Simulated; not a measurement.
Below: the magnon branches of MgCo3C, space group Pm-3m.

Computed with an electronic-structure code: LDA; plane-wave spin-polarised DFT, collinear, default PAW files, exchange couplings from one run's states. Run with cutoff 420 eV, 10×10×10 k-mesh, Fermi-Dirac occupations, smearing width 0.1 eV, search for lower states off, 12×12×12 mesh for the sums, bands up to c66, PAW set soft 2, starting moments 0 0.2 0.2 0.2 0 μB. The run is spin-polarised, with a total moment of 0.49 μB a cell. The program's warnings: stability check not made. Functional: LDA. The state is ferromagnetic and need not be the lowest. Couplings at constrained moments. Moments collapse or turn in other orders of this system. The cell is a computed entry of a database, at its computed volume; whether it is the phase that this substance takes at low temperature was not checked, so the results belong to this structure alone. Left out of this account: 2 Monte Carlo runs that failed a check (kept pairs that miss the full mean field or do not join the spins in all directions, a cold end out of equilibrium, or a doubtful anisotropy). The program's own search for lower states was off in the run that this rests on.

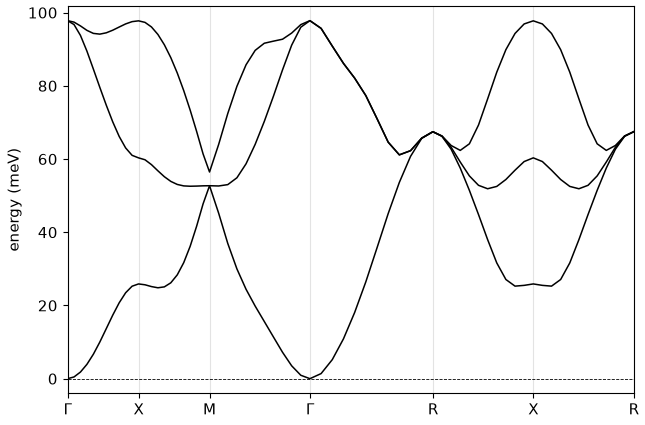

Magnon branches along the path.

Question: What does this show?

Without anisotropy a common turn of all spins costs nothing, so the lowest branch starts at zero at Γ. It rises as q², as in a ferromagnet. On this path the spectrum ends at 97.8 meV (at Γ). No branch goes negative on this path.

Cost of the run (SCF, exchange couplings and bands, from a saved state, LDA, spin-polarised, MgCo3C, 5 atoms, k-mesh 10×10×10, cutoff 420 eV): 27 min of wall time on 4 threads of Arm Neoverse V1, shared host. The earlier runs whose files it reads are not counted.

[Hosts, paths, dates, database ids (printed as entryN), source tags and the programs' standing remarks are cut or masked in the printed files.]

[Where a cell is said to come from a database of computed structures, the database is the Materials Project.]
